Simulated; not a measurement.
## Do the potentials matter for GW? Bi2Se3 (R-3m) at Γ

How far do the atomic datasets move the G0W0 levels of Bi2Se3 (R-3m)?

Method: G0W0 on PBE, plane waves, several kinds of atomic data.

**1. Starting point**

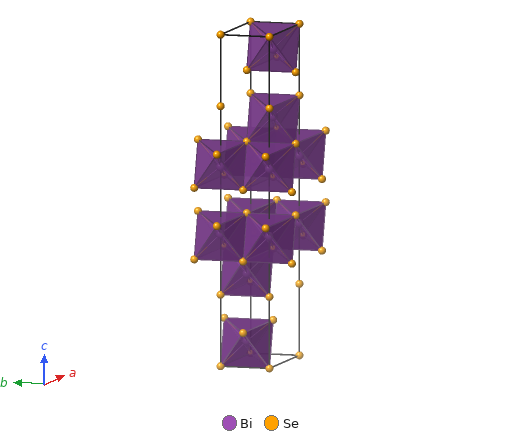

The starting structure, seen from a free direction (bismuth purple, selenium orange). This picture shows the conventional cell, with its axes. Bonds to atoms that aren't drawn are left out. Some periodic images of atoms are drawn too.

Coordinates:

```cif
data_structure
_symmetry_space_group_name_H-M 'P 1'
_symmetry_Int_Tables_number 1
_cell_length_a 10.2655
_cell_length_b 10.2655
_cell_length_c 10.2655
_cell_angle_alpha 23.559
_cell_angle_beta 23.559
_cell_angle_gamma 23.559
_cell_volume 151.78
loop_
_atom_site_label
_atom_site_type_symbol
_atom_site_fract_x
_atom_site_fract_y
_atom_site_fract_z
_atom_site_occupancy
Bi1 Bi 0.39843 0.39843 0.39843 1
Bi2 Bi 0.60157 0.60157 0.60157 1
Se3 Se 0.00000 0.00000 0.00000 1
Se4 Se 0.21571 0.21571 0.21571 1
Se5 Se 0.78429 0.78429 0.78429 1
```

The cell and positions are those that the Materials Project relaxed with its own functionals (PBE, PBE+U or r2SCAN), kept fixed. Spin-orbit coupling is left out unless a step names it.

**2. PAW set soft_1 data**

G0W0 replaces the xc potential by the self-energy, built once from these orbitals. Only a window of levels is corrected, while the sums run over the empty bands that the input names. This step takes PAW set soft_1 files.

This step: G0W0 on PBE, plane waves, PAW; PAW set soft_1.

Input file input.yaml:

```yaml
crystal:
  lattice:
    - [2.0956832629, 1.209943296, 9.9762290674]
    - [-2.0956832629, 1.209943296, 9.9762290674]
    - [0.0, -2.419886592, 9.9762290674]
  atoms:
    - { symbol: Bi, position: [0.398435, 0.398435, 0.398435] }
    - { symbol: Bi, position: [0.601565, 0.601565, 0.601565] }
    - { symbol: Se, position: [0.0, 0.0, 0.0] }
    - { symbol: Se, position: [0.215715, 0.215715, 0.215715] }
    - { symbol: Se, position: [0.784285, 0.784285, 0.784285] }
kpoints:
  mp_grid: { grid: [4, 4, 4] }
hamiltonian:
  xc: pbe
  pseudopotentials: { kind: paw, paw: { folder: soft_1 } }
scf:
  occupations: { method: fixed }
gw:
  n_empty_bands: 633
  ecut_chi: 150.0
  qp_bands: [v6, c3]
  qp_kpoints: [[0, 0, 0]]
  screening: { model: contour_deformation }
```

Run with:

```console
$ dft run input.yaml --threads 3 --pin off --max-ram 92160MiB --backend cuda --events-out ev --progress --plain --runs-dir out --devices 1 --max-vram 13GiB
```

Numbers of over 12 decimals in the logs are rounded to 6 here.

What it wrote:

```text
GPUs: using 1 of 1 available (devices: 1).
Engine: dft, x86_64-unknown-linux-gnu
Pseudopotentials: kind: paw
Pseudopotential: Bi, paw, valence charge 15, recommended cutoff 420 eV (normal), soft_1/Bi.paw
Pseudopotential: Se, paw, valence charge 16, recommended cutoff 420 eV (normal), soft_1/Se.paw
Functional definition: PBE
  parameter kappa = 0.804
  parameter beta = 0.066725
  exchange = pbe_x(kappa = kappa, mu = beta*pi^2/3)
  correlation = pbe_c(beta = beta)
device memory: the entry about to start is reckoned to put 4.7 GiB on a device that reports 47.1 GiB free (of which the cap on the GPU budget leaves the run 13.0 GiB)
GPU FFT provider: cuFFT
GPU libraries: cuBLAS 13.8.2, cuFFT 12.4.0, cuSOLVER 12.3.4
Crystal: 5 atoms, lattice volume = 151.778 Å³
Basis set: ecut = 420 eV, 2901 PW (Γ)
Bands: 47, of which v1, the nominal top of the filled ones, is band 39 counted from 1 (38 counted from 0)
Symmetry: 12 space group operations
Space group: R-3m (ITA 166), of the structure as read, at distance tolerance 5.3e-5 Å
k-points: 13 of 64
Non-local potential: Bi, projectors of the file, l = 0: 2, l = 1: 2, l = 2: 2, l = 3: 1
Non-local potential: Se, projectors of the file, l = 0: 2, l = 1: 2, l = 2: 3, l = 3: 1
PAW form: soft (Blöchl's): semilocal exchange-correlation on the pseudo side does not see the compensation charge
PAW one-centre angular grid: Bi, 590 points (default); XC on 64 Gauss nodes
PAW one-centre angular grid: Se, 590 points (default); XC on 64 Gauss nodes
Initial density: superposition of atomic densities (chi_scale 0.1, normalization cell, long waves kept (reshape's long-wave potential 0.42 eV rms))
Initial wavefunctions: pseudopotential atomic-orbital guess
GPU buffer pool allocated for 373248 grid points (all kernels)
GPU transforms: local potential and band sums: pruned to the plane-wave sphere, on 72×72×72
Functional: x = pbe(κ = 0.804, μ = 0.219515), c = pbe(β = 0.066725)
SCF iter   1: F=—  HF=-41208.288328 eV  |F-HF|=—  |Δ(HF+E_count)|=         —  Δρ=2.79e-2  dr2=5.14e0  ethr=3.10e-3  ⟨swp⟩=4.9  Hψ=2008  notcnv=0  defer=67
preconditioner: auto → Resta (q_TF=auto, 2.442 Å⁻¹)  ε∞=4.1  [insulator: Δε(μ)=0.021 eV  Ē_g=9.125 eV  n_scr=42 (ndim 8)  ℏωp=15.9 eV  f_vac=0.046  ε∞_Penn≈4.1]
SCF iter   2: F=—  HF=-41207.832630 eV  |F-HF|=—  |Δ(HF+E_count)|=   4.56e-1  Δρ=1.74e-2  dr2=1.13e0  ethr=3.10e-3  ⟨swp⟩=3.0  Hψ=877  notcnv=0  defer=67
SCF iter   3: F=—  HF=-41207.701680 eV  |F-HF|=—  |Δ(HF+E_count)|=   1.31e-1  Δρ=1.00e-2  dr2=1.17e-1  ethr=1.45e-3  ⟨swp⟩=2.3  Hψ=659  notcnv=0  defer=71
SCF iter   4: F=—  HF=-41207.699423 eV  |F-HF|=—  |Δ(HF+E_count)|=   2.26e-3  Δρ=1.69e-3  dr2=7.67e-3  ethr=1.50e-4  ⟨swp⟩=2.1  Hψ=1105  notcnv=0  defer=73
SCF iter   5: F=—  HF=-41207.696854 eV  |F-HF|=—  |Δ(HF+E_count)|=   2.57e-3  Δρ=8.89e-4  dr2=2.32e-3  ethr=9.84e-6  ⟨swp⟩=2.0  Hψ=1127  notcnv=0  defer=75
SCF iter   6: F=—  HF=-41207.697360 eV  |F-HF|=—  |Δ(HF+E_count)|=   5.07e-4  Δρ=2.37e-4  dr2=2.40e-4  ethr=2.97e-6  ⟨swp⟩=2.0  Hψ=728  notcnv=0  defer=75
SCF iter   7: F=—  HF=-41207.697458 eV  |F-HF|=—  |Δ(HF+E_count)|=   9.80e-5  Δρ=1.00e-4  dr2=4.43e-5  ethr=3.08e-7  ⟨swp⟩=2.0  Hψ=1097  notcnv=0  defer=25
SCF iter   8: F=—  HF=-41207.697470 eV  |F-HF|=—  |Δ(HF+E_count)|=   1.19e-5  Δρ=3.20e-5  dr2=2.33e-6  ethr=5.68e-8  ⟨swp⟩=2.0  Hψ=1104  notcnv=0  defer=20
SCF iter   9: F=—  HF=-41207.697477 eV  |F-HF|=—  |Δ(HF+E_count)|=   6.25e-6  Δρ=1.30e-5  dr2=6.81e-7  ethr=2.99e-9  ⟨swp⟩=2.0  Hψ=1098  notcnv=0  defer=20
SCF iter  10: F=-41207.697477 eV  HF=-41207.697477 eV  |F-HF|=4.14e-8  |Δ(HF+E_count)|=   8.79e-7  Δρ=2.30e-6  dr2=1.40e-8  ethr=1.28e-10  ⟨swp⟩=9.2  Hψ=2564  notcnv=0
SCF 1 converged in 10 iterations: F = -41207.697477 eV  dr2 = 1.40e-8
[...]
device memory: the entry about to start is reckoned to put 5.8 GiB (of the 5.9 GiB reckoned in all, the device holds 0.1 GiB already) on a device that reports 47.2 GiB free (of which the cap on the GPU budget leaves the run 13.0 GiB)
NSCF: frozen V_eff on 13 k-points
[...]
device memory: the entry about to start is reckoned to put 6.0 GiB on a device that reports 47.1 GiB free (of which the cap on the GPU budget leaves the run 13.0 GiB)
NSCF: frozen V_eff on 13 k-points
G₀W₀ screening: q 1/13
[... further progress lines ...]
device memory: the entry about to start is reckoned to put 1.4 GiB on a device that reports 48.7 GiB free (of which the cap on the GPU budget leaves the run 13.0 GiB)
NSCF: frozen V_eff on 1 k-points
device memory: the entry about to start is reckoned to put 1.4 GiB on a device that reports 53.3 GiB free (of which the cap on the GPU budget leaves the run 13.0 GiB)
NSCF: frozen V_eff on 1 k-points
device memory: the entry about to start is reckoned to put 1.4 GiB on a device that reports 53.3 GiB free (of which the cap on the GPU budget leaves the run 13.0 GiB)
NSCF: frozen V_eff on 1 k-points
SCF converged after 10 iterations
Free energy (F): -41207.697477 eV
Harris-Foulkes:  -41207.697477 eV  (|F-HF|=4.14e-8)
Internal energy: -41207.697477 eV  (E = F + TS)
E sigma→0 (E₀):  -41207.697477 eV
Fermi energy:    7.685369 eV
--- Per-component energies (eV) ---
  E_band       = -1423.903061
  E_kinetic    = 832.499790
  E_local      = -11141.385237  (includes V_loc(G=0)·N_el)
  E_nonlocal   = -244.976057
  E_hartree    = 5405.630500
  E_xc         = -559.076279
  E_vxc        = -533.372345  (∫ρ·V_xc dr)
  E_paw        = -27712.813033  (= ΣΔE_a)
  E_vpaw       = -1147.928405  (= ΣTr[D̂ρ^β])
  E_aug_tail   = -0.000663  (compensation charges beyond the density's cutoff)
  E_ewald      = -7787.576498
  E_smearing   = -0.000000  (= −TS)
  E_closure    = 0.000000  (closes the sum)
  Σ components = -41207.697477   (vs F -41207.697477, Δ=0.00e0)
--- Band table (eV; the first three rows and the last of 13) ---
  k-point 0: bands = [... 35 lower, 6.2254, 6.7433, 6.7433, 7.6854, 8.1305, 9.3667, 9.3667, 9.9671, ... 4 higher]
  k-point 1: bands = [... 35 lower, 6.2234, 6.6826, 6.7267, 7.3112, 9.0463, 9.8519, 10.0360, 10.6028, ... 4 higher]
  k-point 2: bands = [... 35 lower, 5.2136, 6.0380, 6.6799, 7.1812, 8.8027, 9.9270, 10.7674, 10.8559, ... 4 higher]
  k-point 12: bands = [... 35 lower, 6.4407, 6.6465, 6.6465, 7.3480, 8.4014, 9.5371, 9.5371, 9.8984, ... 4 higher]
--- G₀W₀: contour deformation, 8 samples at zero and on the imaginary axis and 1 off it, 64 q-points, 633 empty bands' worth ---
  eigenvalues of the whole cell's RPA ε∞ on this k-mesh (on a slab, of 1 + 4πα/V) = 15.0418, 19.3061, 19.3061; static W/v taken at q = 0 is 0.041871
  `?` marks the rows in doubt; gw_qp.tsv's column doubts and the gw_qp event give each row's grounds
    ik  band        ε_KS         Σx   Σc(E_QP)       V_xc       Z   E_QP_lin       E_QP  E_QP is
     0    34      6.1161   -16.8382     2.0656   -14.3095  0.7148     5.6026     5.6531  root ?
     0    35      6.2254   -16.8732     1.9263   -14.4824  0.7101     5.7170     5.7608  root
     0    36      6.2254   -16.8732     1.9263   -14.4824  0.7101     5.7170     5.7608  root
     0    37      6.7433   -17.0069     1.7695   -14.7639  0.7256     6.2129     6.2698  root ?
     0    38      6.7433   -17.0069     1.7695   -14.7639  0.7256     6.2129     6.2698  root ?
     0    39      7.6854   -16.3301     0.5852   -15.2961  0.7408     7.2525     7.2365  root ?
     0    40      8.1305    -9.6512    -3.0670   -12.6192  0.7781     8.0316     8.0316  root
     0    41      9.3667    -9.9028    -3.4094   -13.2739  0.7616     9.3284     9.3284  root
     0    42      9.3667    -9.9028    -3.4094   -13.2739  0.7616     9.3284     9.3284  root
```

Wall time 65 s (1 × NVIDIA H100 80GB HBM3 (shared by 6 runs) with 3 threads of AMD EPYC 7R13 (Zen 3), shared host); peak memory 1.9 GiB; 1.9 min of CPU time.

Numbers from this step:

```
bands summed                                 : 672
RPA ε∞ on this mesh (eigenvalues)            : 15.04, 19.31, 19.31
plane waves in the screening matrix          : 619
q-points in the mesh                         : 64
least direct G0W0 gap on the computed points : 0.7951 eV
```

**3. Hard PAW data**

This step: G0W0 on PBE, plane waves, PAW.

input.yaml, as its differences from that of step 2:

```diff
@@ -15,3 +15,3 @@
   xc: pbe
-  pseudopotentials: { kind: paw, paw: { folder: soft_1 } }
+  pseudopotentials: { kind: paw, source: dft }
 scf:
```

What it wrote:

```text
GPUs: using 1 of 1 available (devices: 1).
[...]
GPU FFT provider: cuFFT
GPU libraries: cuBLAS 13.8.2, cuFFT 12.4.0, cuSOLVER 12.3.4
Crystal: 5 atoms, lattice volume = 151.778 Å³
Basis set: ecut = 580 eV, 4845 PW (Γ)
Bands: 57, of which v1, the nominal top of the filled ones, is band 47 counted from 1 (46 counted from 0)
Symmetry: 12 space group operations
[...]
k-points: 13 of 64
[...]
GPU buffer pool allocated for 531441 grid points (all kernels)
[...]
SCF iter   1: F=—  HF=-48557.683381 eV  |F-HF|=—  |Δ(HF+E_count)|=         —  Δρ=4.06e-2  dr2=1.04e1  ethr=3.10e-3  ⟨swp⟩=4.9  Hψ=2170  notcnv=0  defer=89
[...]
SCF iter  10: F=-48556.277800 eV  HF=-48556.277800 eV  |F-HF|=1.38e-7  |Δ(HF+E_count)|=   7.17e-7  Δρ=5.34e-6  dr2=6.42e-8  ethr=1.06e-10  ⟨swp⟩=9.7  Hψ=3373  notcnv=0
SCF 1 converged in 10 iterations: F = -48556.277800 eV  dr2 = 6.42e-8
[...]
NSCF: frozen V_eff on 13 k-points
[...]
G₀W₀ screening: q 1/13
[... further progress lines ...]
[...]
SCF converged after 10 iterations
Free energy (F): -48556.277800 eV
[...]
Internal energy: -48556.277800 eV  (E = F + TS)
E sigma→0 (E₀):  -48556.277800 eV
Fermi energy:    8.898066 eV
[...]
--- Band table (eV; the first three rows and the last of 13) ---
  k-point 0: bands = [... 43 lower, 7.4371, 7.9546, 7.9546, 8.8981, 9.3435, 10.5803, 10.5803, 11.1807, ... 6 higher]
  k-point 1: bands = [... 43 lower, 7.4357, 7.8936, 7.9380, 8.5240, 10.2597, 11.0663, 11.2499, 11.8165, ... 6 higher]
  k-point 2: bands = [... 43 lower, 6.4253, 7.2495, 7.8913, 8.3935, 10.0160, 11.1403, 11.9810, 12.0689, ... 6 higher]
  k-point 12: bands = [... 43 lower, 7.6548, 7.8578, 7.8578, 8.5595, 9.6148, 10.7508, 10.7508, 11.1120, ... 6 higher]
[...]
bands read: the sum over 680 bands ends inside a degenerate multiplet in 1 slot, whose members it reads at an even weight; the widest, k=0: bands 680 to 681 (counted from 1) at 1/2 each
[...]
0    42      7.3278   -16.8368     2.0613   -14.3072  0.7151     6.8019     6.8595  root ?
     0    43      7.4371   -16.8704     1.9203   -14.4788  0.7103     6.9196     6.9658  root
     0    44      7.4371   -16.8704     1.9203   -14.4788  0.7103     6.9196     6.9658  root
     0    45      7.9546   -17.0016     1.7694   -14.7578  0.7257     7.4196     7.4803  root ?
     0    46      7.9546   -17.0016     1.7694   -14.7578  0.7257     7.4196     7.4803  root ?
     0    47      8.8981   -16.3246     0.5854   -15.2911  0.7410     8.4771     8.4500  root ?
     0    48      9.3435    -9.6442    -3.0823   -12.6107  0.7783     9.2276     9.2277  root
     0    49     10.5803    -9.8984    -3.4299   -13.2697  0.7617    10.5217    10.5216  root
     0    50     10.5803    -9.8984    -3.4299   -13.2697  0.7617    10.5217    10.5216  root
```

It took 94 s on 1 × NVIDIA H100 80GB HBM3 (shared by 6 runs) with 3 threads; peak memory 2.2 GiB; 2.7 min of CPU time.

Numbers from this step:

```yaml
bands_summed: 680
rpa_eps_infinity_on_this_mesh_eigenvalues: 15.03, 19.28, 19.28
plane_waves_in_the_screening_matrix: 619
q_points_in_the_mesh: 64
least_direct_g0w0_gap_on_the_computed_points: 0.7777 eV
```

**4. Norm-conserving data**

This step: G0W0 on PBE, plane waves, norm-conserving pseudopotentials.

input.yaml, as its differences from that of step 3:

```diff
@@ -15,3 +15,3 @@
   xc: pbe
-  pseudopotentials: { kind: paw, source: dft }
+  pseudopotentials: { kind: nc }
 scf:
```

What it wrote:

```text
GPUs: using 1 of 1 available (devices: 1).
[...]
GPU FFT provider: cuFFT
GPU libraries: cuBLAS 13.8.2, cuFFT 12.4.0, cuSOLVER 12.3.4
Crystal: 5 atoms, lattice volume = 151.778 Å³
Basis set: ecut = 1170.089609 eV, 13747 PW (Γ)
Bands: 47, of which v1, the nominal top of the filled ones, is band 39 counted from 1 (38 counted from 0)
Symmetry: 12 space group operations
[...]
k-points: 13 of 64
[...]
0    38      7.2694   -16.9965     1.7725   -14.7598  0.7258     6.7516     6.8052  root ?
     0    39      8.2120   -16.3168     0.5836   -15.2955  0.7410     7.8094     7.7743  root ?
     0    40      8.6476    -9.6663    -3.0477   -12.6303  0.7784     8.5639     8.5640  root
     0    41      9.8822    -9.9146    -3.3984   -13.2902  0.7615     9.8595     9.8595  root
     0    42      9.8822    -9.9146    -3.3984   -13.2902  0.7615     9.8595     9.8595  root
[key lines of the parts left out:]
SCF converged after 9 iterations
Free energy (F): -14350.788772 eV
Fermi energy:    8.211999 eV
```

Elapsed: 1.8 min, on 1 × NVIDIA H100 80GB HBM3 (shared by 6 runs) with 3 threads; peak memory 3.9 GiB; 3.4 min of CPU time.

This step gave:

```yaml
bands_summed: 672
rpa_eps_infinity_on_this_mesh_eigenvalues: 15.36, 19.46, 19.46
plane_waves_in_the_screening_matrix: 619
least_direct_g0w0_gap_on_the_computed_points: 0.7897 eV
```

**5. The levels at Γ**

PBE levels at Γ, in eV from the top filled level at Γ, which need not be the valence top:

```tsv
band	PAW set soft_1	hard PAW	norm-conserving
v6	-1.569	-1.570	-1.573
v5	-1.460	-1.461	-1.462
v4	-1.460	-1.461	-1.462
v3	-0.942	-0.943	-0.943
v2	-0.942	-0.943	-0.943
v1	0.000	0.000	0.000
c1	0.445	0.445	0.436
c2	1.681	1.682	1.670
c3	1.681	1.682	1.670
```

G0W0 levels at Γ, in eV from the top filled level at Γ, which need not be the valence top:

```tsv
band	PAW set soft_1	hard PAW	norm-conserving
v6	-1.583	-1.590	-1.587
v5	-1.476	-1.484	-1.478
v4	-1.476	-1.484	-1.478
v3	-0.967	-0.970	-0.969
v2	-0.967	-0.970	-0.969
v1	0.000	0.000	0.000
c1	0.795	0.778	0.790
c2	2.092	2.072	2.085
c3	2.092	2.072	2.085
```

Times are wall times on 1 × NVIDIA H100 80GB HBM3 (shared by 6 runs) with 3 threads of AMD EPYC 7R13 (Zen 3), shared host, good to a factor of about two.

```tsv
data	cutoff (eV)	plane waves	electrons	time	host memory (GiB)
PAW set soft_1	420	2901	78.0	65 s	1.9
hard PAW	580	4845	94.0	94 s	2.2
norm-conserving	1170	13747	78.0	1.8 min	3.9
```

**6. Outcome**

| Quantity | Value |
| --- | --- |
| PAW set soft_1 | direct gap at Γ 0.80 eV (start 0.45 eV) |
| hard PAW | direct gap at Γ 0.78 eV (start 0.45 eV) |
| norm-conserving | direct gap at Γ 0.79 eV (start 0.44 eV) |
| settings | 4×4×4 mesh, 633 empty bands, screening to 150 eV |

Against the hard PAW run, the direct G0W0 gap at Γ differs by +0.02 eV (PAW set soft_1) and +0.01 eV (norm-conserving), and the starting gap by −0.0003 and −0.01 eV. The largest difference in any level is +0.02 eV, for c2 on PAW set soft_1 data. All runs share mesh, empty bands and screening cutoff, which are modest; harder data converge more slowly in bands, so part of the differences is basis error. Where an edge is built on 6p states of lead, bismuth or thallium, scalar-relativistic gaps usually stand too wide, by a few tenths to over one eV. The many-body steps are scalar-relativistic: spin-orbit coupling is not in them.

[Paths, hosts, dates, memory and timing lines, banners, echoed tables and standing remarks are left out of the program output.]

[Logs are printed without paths, hosts, clocks, repeated set-up lines and the standing remarks that a program may print on its own settings, such as how far it seeks lower states.]

[Runs of the session that timed out or met a known fault of the program may be left out.]

[Cells called generated may have been cut or substituted from an entry of the Crystallography Open Database or the Materials Project.]

[Hosts, paths, dates, database ids (printed as entryN), source tags and the programs' standing remarks are cut or masked in the printed files.]
